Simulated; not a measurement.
# The substitutional impurity Lu_Zn in ZnS (F-43m) at charge −1

Aim: the structure, spin and electronic states of Lu_Zn in ZnS (F-43m) with charge −1. The model is a cell of 54 host atoms with 1 Zn taken out and 1 Lu put in.

Calculated with an electronic-structure code; plane-wave PAW DFT, r2SCAN; relaxation and single points of a defect supercell at fixed charge in a uniform background.

## 1. The starting structure

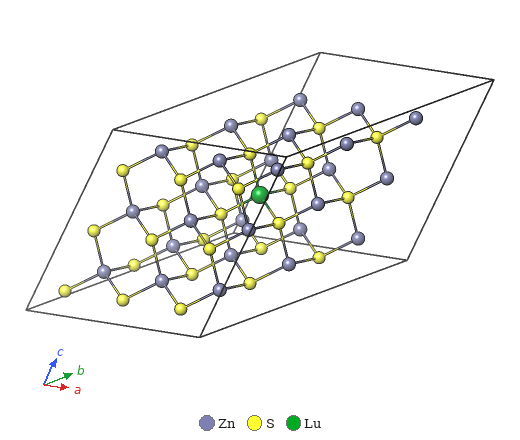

Start, viewed from a free direction; zinc blue, sulfur yellow, lutetium green.

The cell holds 54 atoms: 26 Zn, 27 S and 1 Lu. Cell: a = 11.435 Å, b = 11.435 Å, c = 11.435 Å, α = 60.0°, β = 60.0°, γ = 60.0°. It derives from ZnS (space group F-43m). Nearest the centre at fractional (0.667, 0.333, 0.667): Lu47 at 0.00 Å, S22 at 2.33 Å, S40 at 2.33 Å, S24 at 2.33 Å, S28 at 2.33 Å, Zn43 at 3.81 Å, Zn35 at 3.81 Å, Zn11 at 3.81 Å. The cell carries charge −1.

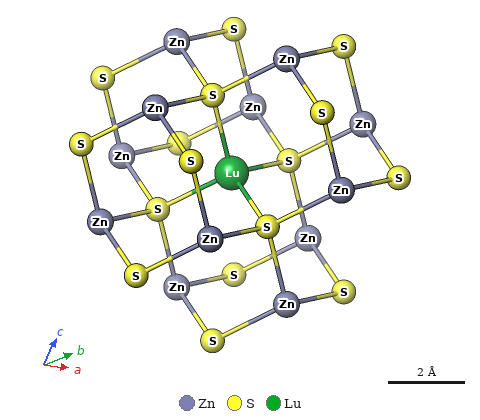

The atoms within 5 Å of the centre.

Screening for the image-charge correction: ε∞ = 6.09, ε0 = 9.21, computed on the host (DFPT, PBEsol, on the r2SCAN cell), and a cell off the functional's own equilibrium shifts the ionic part.

The cell's shortest repeat is 11.4 Å.

## 2. Relaxing the atoms, r2SCAN

Random displacements of about 0.05 Å break the site symmetry at the start, so that the relaxation can reach a distorted minimum if there is one. Forces are taken at one point at (¼, ¼, ¼). The cell holds 1 electron more than the neutral one, with a uniform background that keeps it neutral on the whole.

File qm1.relax/input.yaml:

```yaml
crystal:
  lattice:
    - [0.0, 8.08548368, 8.08548368]
    - [8.08548368, 0.0, 8.08548368]
    - [8.08548368, 8.08548368, 0.0]
  atoms:
    - { symbol: Zn, position: [0.0, 0.0, 0.0] }
    - { symbol: S, position: [0.25, 0.25, 0.25] }
    - { symbol: Zn, position: [0.0, 0.0, 0.33333333] }
    - { symbol: S, position: [0.25, 0.25, 0.58333333] }
    - { symbol: Zn, position: [0.0, 0.0, 0.66666667] }
    - { symbol: S, position: [0.25, 0.25, 0.91666667] }
    - { symbol: Zn, position: [0.0, 0.33333333, 0.0] }
    - { symbol: S, position: [0.25, 0.58333333, 0.25] }
    - { symbol: Zn, position: [0.0, 0.33333333, 0.33333333] }
    - { symbol: S, position: [0.25, 0.58333333, 0.58333333] }
    - { symbol: Zn, position: [0.0, 0.33333333, 0.66666667] }
    - { symbol: S, position: [0.25, 0.58333333, 0.91666667] }
    - { symbol: Zn, position: [0.0, 0.66666667, 0.0] }
    - { symbol: S, position: [0.25, 0.91666667, 0.25] }
    - { symbol: Zn, position: [0.0, 0.66666667, 0.33333333] }
    - { symbol: S, position: [0.25, 0.91666667, 0.58333333] }
    - { symbol: Zn, position: [0.0, 0.66666667, 0.66666667] }
    - { symbol: S, position: [0.25, 0.91666667, 0.91666667] }
    - { symbol: Zn, position: [0.33333333, 0.0, 0.0] }
    - { symbol: S, position: [0.58333333, 0.25, 0.25] }
    - { symbol: Zn, position: [0.33333333, 0.0, 0.33333333] }
    - { symbol: S, position: [0.58333333, 0.25, 0.58333333] }
    - { symbol: Zn, position: [0.33333333, 0.0, 0.66666667] }
    - { symbol: S, position: [0.58333333, 0.25, 0.91666667] }
    - { symbol: Zn, position: [0.33333333, 0.33333333, 0.0] }
    - { symbol: S, position: [0.58333333, 0.58333333, 0.25] }
    - { symbol: Zn, position: [0.33333333, 0.33333333, 0.33333333] }
    - { symbol: S, position: [0.58333333, 0.58333333, 0.58333333] }
    - { symbol: Zn, position: [0.33333333, 0.33333333, 0.66666667] }
    - { symbol: S, position: [0.58333333, 0.58333333, 0.91666667] }
    - { symbol: Zn, position: [0.33333333, 0.66666667, 0.0] }
    - { symbol: S, position: [0.58333333, 0.91666667, 0.25] }
    - { symbol: Zn, position: [0.33333333, 0.66666667, 0.33333333] }
    - { symbol: S, position: [0.58333333, 0.91666667, 0.58333333] }
    - { symbol: Zn, position: [0.33333333, 0.66666667, 0.66666667] }
    - { symbol: S, position: [0.58333333, 0.91666667, 0.91666667] }
    - { symbol: Zn, position: [0.66666667, 0.0, 0.0] }
    - { symbol: S, position: [0.91666667, 0.25, 0.25] }
    - { symbol: Zn, position: [0.66666667, 0.0, 0.33333333] }
    - { symbol: S, position: [0.91666667, 0.25, 0.58333333] }
    - { symbol: Zn, position: [0.66666667, 0.0, 0.66666667] }
    - { symbol: S, position: [0.91666667, 0.25, 0.91666667] }
    - { symbol: Zn, position: [0.66666667, 0.33333333, 0.0] }
    - { symbol: S, position: [0.91666667, 0.58333333, 0.25] }
    - { symbol: Zn, position: [0.66666667, 0.33333333, 0.33333333] }
    - { symbol: S, position: [0.91666667, 0.58333333, 0.58333333] }
    - { symbol: Lu, position: [0.66666667, 0.33333333, 0.66666667] }
    - { symbol: S, position: [0.91666667, 0.58333333, 0.91666667] }
    - { symbol: Zn, position: [0.66666667, 0.66666667, 0.0] }
    - { symbol: S, position: [0.91666667, 0.91666667, 0.25] }
    - { symbol: Zn, position: [0.66666667, 0.66666667, 0.33333333] }
    - { symbol: S, position: [0.91666667, 0.91666667, 0.58333333] }
    - { symbol: Zn, position: [0.66666667, 0.66666667, 0.66666667] }
    - { symbol: S, position: [0.91666667, 0.91666667, 0.91666667] }
  host:
    repeats: [3, 3, 3]
    atoms:
      - { symbol: Zn, position: [0.0, 0.0, 0.0] }
      - { symbol: S, position: [0.75, 0.75, 0.75] }
total_charge: -1
basis:
  ecutwfc: 500
  xc_grid: 2
hamiltonian:
  xc: r2scan
  pseudopotentials: { kind: paw, paw: { folder: soft_1 } }
kpoints:
  mp_grid: { grid: [1, 1, 1], shift: [0.25, 0.25, 0.25] }
scf:
  occupations: { method: fixed }
  max_iter: 60
output:
  forces: true
  charged_corrections:
    epsilon: 6.09
    static_epsilon: 9.21
    defect_position: [0.666667, 0.333333, 0.666667]
relax:
  f_tol: 0.02
  max_steps: 80
  random_displacement: { amplitude: 0.05, seed: 9297 }
checkpoint:
  write: "../qm1.relax.run"
  compress: false
  write_wavefunctions: true
  write_every: 100000
```

The run is started by

```sh
$ dft run input.yaml --threads 4 --pin off --max-ram 15073MiB --backend cpu --events-out ev --progress --plain --runs-dir out
```

Numbers of over 12 decimals in the logs are rounded to 6 here.

Output:

```text
[... repeated set-up lines and file paths are left out, and long positions are rounded to six places ...]
Engine: dft, aarch64-unknown-linux-gnu
Pseudopotentials: kind: paw
Pseudopotential: Zn, paw, valence charge 12, recommended cutoff 500 eV (meta_gga), soft_1/Zn.paw
Pseudopotential: S, paw, valence charge 6, recommended cutoff 500 eV (meta_gga), soft_1/S.paw
Pseudopotential: Lu, paw, valence charge 25, recommended cutoff 500 eV (meta_gga), soft_1/Lu.paw
Functional definition: r2SCAN
  parameter k0 = 0.174
  parameter k1 = 0.065
  parameter a1 = 4.9479
  exchange = r2scan_x(k0 = k0, k1 = k1, a1 = a1)
  correlation = r2scan_c
Crystal: 54 atoms, lattice volume = 1057.178 Å³
Basis set: ecut = 500 eV, 26813 PW (Γ), exchange–correlation on 180×180×180 points (8 copies of the dense FFT grid, shifted against one another)
Bands: 304, of which v1, the nominal top of the filled ones, is band 250 counted from 1 (249 counted from 0)
Symmetry: 1 space group operations
k-points: 1
Non-local potential: Zn, projectors of the file, l = 0: 2, l = 1: 2, l = 2: 3, l = 3: 1
Non-local potential: S, projectors of the file, l = 0: 2, l = 1: 2, l = 2: 1
Non-local potential: Lu, projectors of the file, l = 0: 3, l = 1: 2, l = 2: 2, l = 3: 3
PAW form: soft (Blöchl's): semilocal exchange-correlation on the pseudo side does not see the compensation charge
PAW frozen core: Zn, regenerated for the run's functional (the file was generated under x = pbe(κ = 0.804, μ = 0.219515), c = pbe(β = 0.066725))
PAW frozen core: S, regenerated for the run's functional (the file was generated under x = pbe(κ = 0.804, μ = 0.219515), c = pbe(β = 0.066725))
PAW frozen core: Lu, regenerated for the run's functional (the file was generated under x = pbe(κ = 0.804, μ = 0.219515), c = pbe(β = 0.066725))
PAW one-centre angular grid: Zn, 590 points (default); XC on 160 Gauss nodes
PAW one-centre angular grid: S, 302 points (default); XC on 160 Gauss nodes
PAW one-centre angular grid: Lu, 974 points (default); XC on 160 Gauss nodes
Initial density: superposition of atomic densities (chi_scale 0.1, normalization cell, long waves kept (reshape's long-wave potential 0.18 eV rms))
Initial wavefunctions: pseudopotential atomic-orbital guess
Functional: x = r2scan, c = r2scan; τ floored in thin density (d = 2e-4 eV/Å³)
SCF iter   1: F=—  HF=-125718.205755 eV  |F-HF|=—  |Δ(HF+E_count)|=         —  Δρ=5.40e-2  dr2=6.50e1  dr2_τ=1.81e0  ethr=3.10e-3  ⟨swp⟩=6.0  Hψ=1084  notcnv=0  defer=51
preconditioner: auto → Resta (q_TF=auto, 2.408 Å⁻¹)  ε∞=5.9  [insulator: Δε(μ)=0.027 eV  Ē_g=11.439 eV  n_scr=258 (ndim 8)  ℏωp=25.3 eV  f_vac=0.000  ε∞_Penn≈5.9]
SCF iter   2: F=—  HF=-125709.547207 eV  |F-HF|=—  |Δ(HF+E_count)|=    8.66e0  Δρ=2.09e-2  dr2=3.90e0  dr2_τ=8.81e-1  ethr=3.10e-3  ⟨swp⟩=4.0  Hψ=642  notcnv=0  defer=52
SCF iter   3: F=—  HF=-125709.394759 eV  |F-HF|=—  |Δ(HF+E_count)|=   1.52e-1  Δρ=1.48e-2  dr2=1.76e0  dr2_τ=4.46e-2  ethr=7.80e-4  ⟨swp⟩=6.0  Hψ=931  notcnv=0  defer=52
SCF iter   4: F=—  HF=-125708.928904 eV  |F-HF|=—  |Δ(HF+E_count)|=   4.66e-1  Δρ=7.72e-3  dr2=5.16e-1  dr2_τ=2.41e-2  ethr=3.51e-4  ⟨swp⟩=3.0  Hψ=657  notcnv=0  defer=52
SCF iter   5: F=—  HF=-125709.015077 eV  |F-HF|=—  |Δ(HF+E_count)|=   8.62e-2  Δρ=2.61e-3  dr2=5.12e-2  dr2_τ=1.22e-3  ethr=1.03e-4  ⟨swp⟩=2.0  Hψ=586  notcnv=0  defer=52
SCF iter   6: F=—  HF=-125709.022923 eV  |F-HF|=—  |Δ(HF+E_count)|=   7.85e-3  Δρ=1.17e-3  dr2=1.20e-2  dr2_τ=4.88e-4  ethr=1.02e-5  ⟨swp⟩=3.0  Hψ=510  notcnv=0  defer=52
SCF iter   7: F=—  HF=-125709.017970 eV  |F-HF|=—  |Δ(HF+E_count)|=   4.95e-3  Δρ=3.70e-4  dr2=9.19e-4  dr2_τ=3.26e-5  ethr=2.40e-6  ⟨swp⟩=3.0  Hψ=511  notcnv=0  defer=52
SCF iter   8: F=—  HF=-125709.019122 eV  |F-HF|=—  |Δ(HF+E_count)|=   1.15e-3  Δρ=1.20e-4  dr2=1.89e-4  dr2_τ=9.79e-6  ethr=1.84e-7  ⟨swp⟩=3.0  Hψ=550  notcnv=0  defer=52
SCF iter   9: F=—  HF=-125709.019166 eV  |F-HF|=—  |Δ(HF+E_count)|=   4.41e-5  Δρ=6.71e-5  dr2=4.10e-5  dr2_τ=1.15e-6  ethr=3.78e-8  ⟨swp⟩=3.0  Hψ=508  notcnv=0  defer=52
SCF iter  10: F=—  HF=-125709.019171 eV  |F-HF|=—  |Δ(HF+E_count)|=   5.60e-6  Δρ=4.04e-5  dr2=1.09e-5  dr2_τ=3.77e-7  ethr=2.00e-9  ⟨swp⟩=6.0  Hψ=1309  notcnv=0
SCF iter  11: F=-125709.019168 eV  HF=-125709.019168 eV  |F-HF|=3.69e-7  |Δ(HF+E_count)|=   2.88e-6  Δρ=1.13e-5  dr2=9.78e-7  dr2_τ=2.57e-8  ethr=2.00e-9  ⟨swp⟩=5.0  Hψ=1144  notcnv=0
SCF 1 converged in 11 iterations: F = -125709.019168 eV  dr2 = 9.78e-7
  greatest PAW one-centre occupation: 0.998 electrons in one spin orbital (limit 2), on the Lu atom at site 46 (counted from 0), in its partial waves of l = 0
relax step   1: F+E_penalty+E_count = -125709.01916805 eV  Δ(F+E_penalty+E_count) = +0.000e0 eV  max|allowed force component| = 1.825e0 eV/Å  Δτ_max = 0.0000 Å  (11 SCF iters, dr2 threshold 1.00e-5 eV, accepted)
[... the SCF cycles and remarks between the steps are left out from here to the last step ...]
relax step   2: F+E_penalty+E_count = -125710.27173150 eV  Δ(F+E_penalty+E_count) = -1.253e0 eV  max|allowed force component| = 3.955e-1 eV/Å  Δτ_max = 0.1801 Å  (7 SCF iters, dr2 threshold 1.00e-4 eV, accepted)
relax step   3: F+E_penalty+E_count = -125710.36942419 eV  Δ(F+E_penalty+E_count) = -9.769e-2 eV  max|allowed force component| = 7.270e-1 eV/Å  Δτ_max = 0.1027 Å  (8 SCF iters, dr2 threshold 9.78e-6 eV, accepted)
relax step   4: F+E_penalty+E_count = -125710.43151314 eV  Δ(F+E_penalty+E_count) = -6.209e-2 eV  max|allowed force component| = 8.909e-2 eV/Å  Δτ_max = 0.0460 Å  (6 SCF iters, dr2 threshold 3.30e-5 eV, accepted)
relax step   5: F+E_penalty+E_count = -125710.44119873 eV  Δ(F+E_penalty+E_count) = -9.686e-3 eV  max|allowed force component| = 2.987e-2 eV/Å  Δτ_max = 0.0779 Å  (9 SCF iters, dr2 threshold 4.96e-7 eV, accepted)
relax step   6: F+E_penalty+E_count = -125710.44070253 eV  Δ(F+E_penalty+E_count) = +4.962e-4 eV  max|allowed force component| = 3.252e-2 eV/Å  Δτ_max = 0.0190 Å  (8 SCF iters, rejected (line search))
SCF iter   1: F=—  HF=-125710.435269 eV  |F-HF|=—  |Δ(HF+E_count)|=         —  Δρ=5.05e-4  dr2=2.18e-3  dr2_τ=1.18e-2  ethr=4.33e-6  ⟨swp⟩=7.0  Hψ=726  notcnv=0  defer=52
SCF iter   2: F=—  HF=-125710.441507 eV  |F-HF|=—  |Δ(HF+E_count)|=   6.24e-3  Δρ=2.37e-4  dr2=3.46e-4  dr2_τ=1.63e-5  ethr=4.35e-7  ⟨swp⟩=3.0  Hψ=588  notcnv=0  defer=52
SCF iter   3: F=—  HF=-125710.441493 eV  |F-HF|=—  |Δ(HF+E_count)|=   1.41e-5  Δρ=8.95e-5  dr2=3.44e-5  dr2_τ=1.87e-6  ethr=6.92e-8  ⟨swp⟩=3.0  Hψ=511  notcnv=0  defer=51
SCF iter   4: F=—  HF=-125710.442207 eV  |F-HF|=—  |Δ(HF+E_count)|=   7.14e-4  Δρ=3.08e-5  dr2=7.42e-6  dr2_τ=3.06e-7  ethr=6.89e-9  ⟨swp⟩=3.0  Hψ=512  notcnv=0  defer=49
SCF iter   5: F=—  HF=-125710.442207 eV  |F-HF|=—  |Δ(HF+E_count)|=   3.88e-7  Δρ=2.13e-5  dr2=3.08e-6  dr2_τ=7.26e-8  ethr=1.48e-9  ⟨swp⟩=2.0  Hψ=507  notcnv=0  defer=49
SCF iter   6: F=—  HF=-125710.442206 eV  |F-HF|=—  |Δ(HF+E_count)|=   1.08e-6  Δρ=7.82e-6  dr2=7.20e-7  dr2_τ=1.36e-8  ethr=6.16e-10  ⟨swp⟩=2.0  Hψ=506  notcnv=0  defer=49
SCF iter   7: F=-125710.442206 eV  HF=-125710.442206 eV  |F-HF|=8.00e-8  |Δ(HF+E_count)|=   1.10e-7  Δρ=2.14e-6  dr2=3.60e-8  dr2_τ=3.93e-9  ethr=2.00e-11  ⟨swp⟩=4.0  Hψ=1406  notcnv=0
SCF 7 converged in 7 iterations: F = -125710.442206 eV  dr2 = 3.60e-8
relax step   7: F+E_penalty+E_count = -125710.44220638 eV  Δ(F+E_penalty+E_count) = -1.008e-3 eV  max|allowed force component| = 7.031e-3 eV/Å  Δτ_max = 0.0095 Å  (7 SCF iters, accepted)
NSCF: frozen V_eff on 1 k-points
the band table was solved once a step of the walk had ended and its energy, with any forces and stress, was formed, with the checks that follow a solve (1354 applications of the Hamiltonian). They found nothing against the state; [...]
iter 1 solved again at ethr=7.18e-12 eV; its pass at ethr=3.10e-3 eV (dr2=3.59e-8 eV) is discarded
SCF iter   1: F=—  HF=-125710.442206 eV  |F-HF|=—  |Δ(HF+E_count)|=         —  Δρ=2.14e-6  dr2=3.61e-8  dr2_τ=3.93e-9  ethr=7.18e-12  ⟨swp⟩=2.0  Hψ=849  notcnv=0
SCF iter   2: F=-125710.442206 eV  HF=-125710.442206 eV  |F-HF|=3.32e-8  |Δ(HF+E_count)|=   3.25e-9  Δρ=1.34e-6  dr2=1.41e-8  dr2_τ=1.78e-9  ethr=7.18e-12  ⟨swp⟩=6.0  Hψ=1266  notcnv=0
SCF 8 converged in 2 iterations: F = -125710.442206 eV  dr2 = 1.41e-8
NSCF: frozen V_eff on 1 k-points
the band table was solved once a step of the walk had ended and its energy, with any forces and stress, was formed, with the checks that follow a solve (996 applications of the Hamiltonian). They found nothing against the state; [...]
SCF converged after 2 iterations
Free energy (F): -125710.442206 eV
Harris-Foulkes:  -125710.442206 eV  (|F-HF|=3.32e-8)
Internal energy: -125710.442206 eV  (E = F + TS)
E sigma→0 (E₀):  -125710.442206 eV
Fermi energy:    9.001588 eV
--- Per-component energies (eV) ---
  E_band       = -86.608554
  E_kinetic    = 7110.594916
  E_local      = -67182.607779  (includes V_loc(G=0)·N_el)
  E_nonlocal   = 23094.546310
  E_hartree    = 26037.053498
  E_xc         = -4310.315216
  E_vxc        = -4053.472166  (∫ρ·V_xc dr)
  E_paw        = -73912.229243  (= ΣΔE_a)
  E_vpaw       = -11329.151312  (= ΣTr[D̂ρ^β])
  E_aug_tail   = 0.001813  (compensation charges beyond the density's cutoff)
  E_vtau       = 199.383072  (kinetic-family band-sum trace: ∫τ·v_τ [+ j·A + Jᵃ·Aᵃ] dr)
  E_ewald      = -36540.447871
  E_core_change = -7.038635  (= ΣΔE_core)
  E_smearing   = -0.000000  (= −TS)
  E_closure    = 0.000000  (closes the sum)
  E_deformation_potential = -12.251327  (in the stress; not in F)
  Σ components = -125710.442206   (vs F -125710.442206, Δ=0.00e0)
--- Forces (eV/Å), atoms counted from 1 ---
  atom   1  Zn     0.00096844     0.00009083     0.00052498
  atom   2  S      0.00222003     0.00087822    -0.00101648
  [... 8 atoms left out ...]
  atom  11  Zn    -0.00077143     0.00508937     0.00388026
  [... 10 atoms left out ...]
  atom  22  S      0.00418335     0.00537298     0.00396633
  [... 1 atom left out ...]
  atom  24  S     -0.00144612    -0.00056047     0.00131891
  atom  25  Zn    -0.00283712    -0.00167975     0.00091091
  [... 2 atoms left out ...]
  atom  28  S      0.00133988    -0.00208011     0.00196947
  [... 6 atoms left out ...]
  atom  35  Zn    -0.00149167    -0.00231990     0.00078894
  [... 4 atoms left out ...]
  atom  40  S     -0.00091164     0.00059104     0.00080280
  [... 2 atoms left out ...]
  atom  43  Zn     0.00189579     0.00458163    -0.00089963
  [... 3 atoms left out ...]
  atom  47  Lu     0.00326118    -0.00700030     0.00313214
  [... 5 atoms left out ...]
  atom  53  Zn     0.00433464    -0.00177210     0.00443337
  [... 1 atom left out ...]
  max |Σ_I F_I| component: 9.55e-4 eV/Å
--- Charged-cell corrections in eV (Makov–Payne, q = -1.000 e, ε = 9.210) ---
  F (periodic)     = -125710.442206  (uncorrected; the corrections below are reported, never added to it)
  E_corr1          = +0.221642  (monopole, q²α_M/2εL)
  F Makov-Payne    = -125710.220564  (F + E_corr1; no measured alignment; for a localised charge, not one spread in a band: unchecked)
  no potential alignment in this run, which stands beside a crystal: run the host's input off dft write-host-input, and read the two finished runs by dft place-levels (neither reads a slab, a wire or a sheet, whose cell leaves a vacuum)
--- Band table (eV) ---
  k-point 0: bands = ["-51.1123", "-21.2272", "-21.2174", "-21.2156", [... 296 left out ...] "12.9645", "12.9838", "13.0974", "13.1017"]
--- Relaxed structure (7 steps of the walk, 6 accepted, 0 SCFs on fresh bases) ---
  F+E_penalty+E_count = -125710.44220638 eV   max|allowed force component| = 7.031e-3 eV/Å
  atoms:
    - { symbol: Zn, position: [0.000301, -0.001202, 0.000764] }
    - { symbol: S, position: [0.250402, 0.249179, 0.251052] }
    [... 8 atoms left out ...]
    - { symbol: Zn, position: [0.004382, 0.334845, 0.668641] }
    [... 10 atoms left out ...]
    - { symbol: S, position: [0.577043, 0.243440, 0.577588] }
    [... 1 atom left out ...]
    - { symbol: S, position: [0.576443, 0.243028, 0.936863] }
    - { symbol: Zn, position: [0.324736, 0.335046, 0.003782] }
    [... 2 atoms left out ...]
    - { symbol: S, position: [0.577302, 0.600486, 0.577879] }
    [... 6 atoms left out ...]
    - { symbol: Zn, position: [0.325374, 0.669134, 0.669170] }
    [... 4 atoms left out ...]
    - { symbol: S, position: [0.935868, 0.243168, 0.577114] }
    [... 2 atoms left out ...]
    - { symbol: Zn, position: [0.668193, 0.334820, 0.005020] }
    [... 3 atoms left out ...]
    - { symbol: Lu, position: [0.666950, 0.331252, 0.667984] }
    [... 5 atoms left out ...]
    - { symbol: Zn, position: [0.668345, 0.670415, 0.668803] }
    [... 1 atom left out ...]
```

Wall time 3.9 min (4 threads of Arm Neoverse V2, shared host); peak memory 3 GiB; 15 min of CPU time.

Relaxation path:

```
step  energy less that of the first step (eV)  largest force component (eV/Å)
   1                                   0.0000                          1.8246
   2                                  -1.2526                          0.3955
   3                                  -1.3503                          0.7270
   4                                  -1.4123                          0.0891
   5                                  -1.4220                          0.0299
   6                                  -1.4215                          0.0325
   7                                  -1.4230                          0.0070
```

Relaxation step 6 was tried and not accepted.

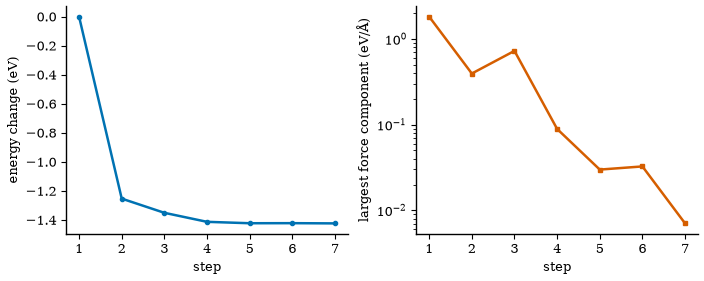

Energy and largest force along the relaxation.

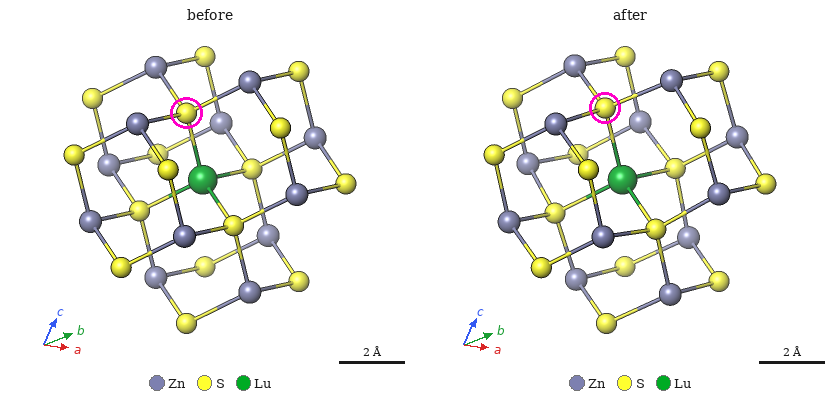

Before and after: the atoms that start within 5 Å of the centre. S24, which moves most, is ringed if it is among them.

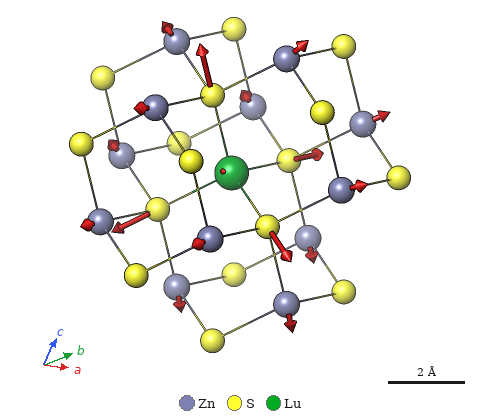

Displacements in the relaxation from the typed sites near the centre, exaggerated, the mean shift taken out; the longest in the cell stands for 0.18 Å.

The atoms that moved most (Å, from the sites as typed, ahead of the random displacement, the mean shift of all atoms taken out):

```
atom      dx      dy      dz  length
 S24   0.108   0.106  -0.107   0.185
 S40  -0.105   0.103   0.105   0.181
 S22  -0.099  -0.099  -0.099   0.171
 S28   0.095  -0.095   0.095   0.165
Zn43   0.053   0.051   0.030   0.080
Zn25   0.045  -0.041  -0.050   0.079
 Zn9  -0.049  -0.041   0.044   0.078
Zn11   0.029   0.050   0.053   0.078
```

The largest force component ends at 0.0070 eV/Å, within the tolerance of 0.02 eV/Å. The energy fell by 1.42 eV, counted from the randomly displaced start.

Neighbours of Lu47 at the end:

```
atom  distance (Å)
 S22         2.503
 S24         2.510
 S40         2.511
 S28         2.514
Zn41         3.861
Zn37         3.865
 Zn5         3.867
Zn29         3.874
Zn45         3.876
Zn25         3.877
 Zn9         3.881
Zn43         3.882
Zn11         3.883
Zn35         3.885
Zn51         3.887
Zn53         3.891
```

[end of part 1 of 2]

[Logs are printed without paths, hosts, clocks, repeated set-up lines and the standing remarks that a program may print on its own settings, such as how far it seeks lower states.]

[Hosts, paths, dates, database ids (printed as entryN), source tags and the programs' standing remarks are cut or masked in the printed files.]

[A defect's name tells the site on which it was built; relaxed atoms can leave that site.]

[For some hosts the program warned that the k-mesh of the response run may be too coarse for force constants and the static dielectric constant; such warnings are not shown here.]
